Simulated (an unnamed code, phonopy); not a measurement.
## Pt: free energy at 0 K against volume, fitted and tested on a withheld row

System: Pt, 1 Pt in the cell, space group Fm-3m. From the study “Grüneisen parameters and expansion of Pt (Fm-3m)”.

Method: DFT PBEsol, scalar-relativistic, plane waves, PAW; PAW set soft_1 (unnamed code). Settings shared by all rows: cutoff 420 eV.

Results; the value marked ? is withheld:

```csv
volume (Å³/atom),free energy at 0 K (meV/atom)
14.581,15.29
14.807,4.53
15.032,0.48
15.258,2.54
15.483,10.15
15.784,?
```

Q: Fit the rows given and predict the free energy at 0 K at volume = 15.784 Å³/atom.

**Law.** Energy against volume follows the Birch–Murnaghan form, which is a polynomial in the Eulerian strain: second order (which fixes B′ at 4), a parabola in t = (V/15.258)^(−2/3) − 1. In symbols, E = c0 + c1 t + c2 t², with free energy at 0 K in meV/atom.

**Fit.** Least squares on 5 rows gives c0 = 2.5007, c1 = -500.148 and c2 = 29815.7.

```csv
volume (Å³/atom),t,computed,fit,computed − fit
14.581,0.030719,15.29,15.272,0.018
14.807,0.020204,4.53,4.567,-0.037
15.032,0.0099981,0.48,0.481,-0.001
15.258,0,2.54,2.501,0.039
15.483,-0.0097117,10.15,10.170,-0.020
```

The slope vanishes at t = 0.008387, so the minimum lies at V = 15.258 × (1 + t)^(−3/2) = 15.07 Å³/atom. There B = V d²E/dV² = (4/9)(1 + t)² (d²E/dt²) / V = 287 GPa.

**Prediction.** At volume = 15.784 Å³/atom, t = -0.022342, so the law predicts 28.558 meV/atom. The computed value is 28.05 meV/atom, 0.508 below the prediction. The row lies beyond the fitted rows, so this is an extrapolation. The miss is 19 times the rms residual of the fit, 0.027.

So the prediction fails: the law follows the fitted rows but not this one.

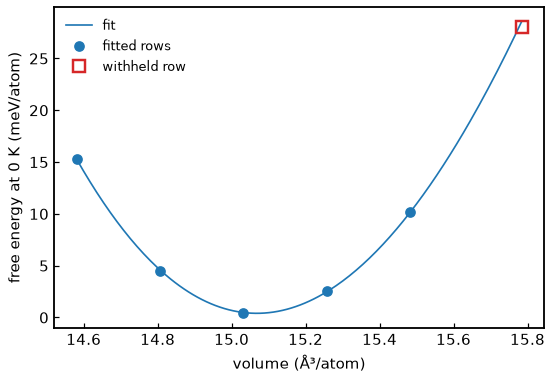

The rows, the fitted law and the withheld row.

Measured cost of this study's runs, whether or not they are used above (unnamed code, PBEsol, Pt, 1 atom, cutoff 420 eV), all on 8 threads of Arm Neoverse V2, shared host:

| run | k-mesh | q-mesh | runs | wall time |
| --- | --- | --- | --- | --- |
| SCF | 8×8×8 | – | 1 | 0.79 s |
| cell relaxation | 18×18×18 | – | 1 | 1.6 s |
| cell relaxation | 20×20×20 | – | 1 | 1.7 s |
| DFPT phonons | 20×20×20 | 4×4×4 | 6 | 72 to 78 s each |
| SCF | 20×20×20 | – | 5 | 0.55 to 1.1 s each |

[Logs are printed without paths, hosts, clocks, repeated set-up lines and the standing remarks that a program may print on its own settings, such as how far it seeks lower states.]

[Hosts, paths, dates, database ids (printed as entryN), source tags and the programs' standing remarks are cut or masked in the printed files.]

[A step with changed settings may run another functional than the one named; its input shows which.]
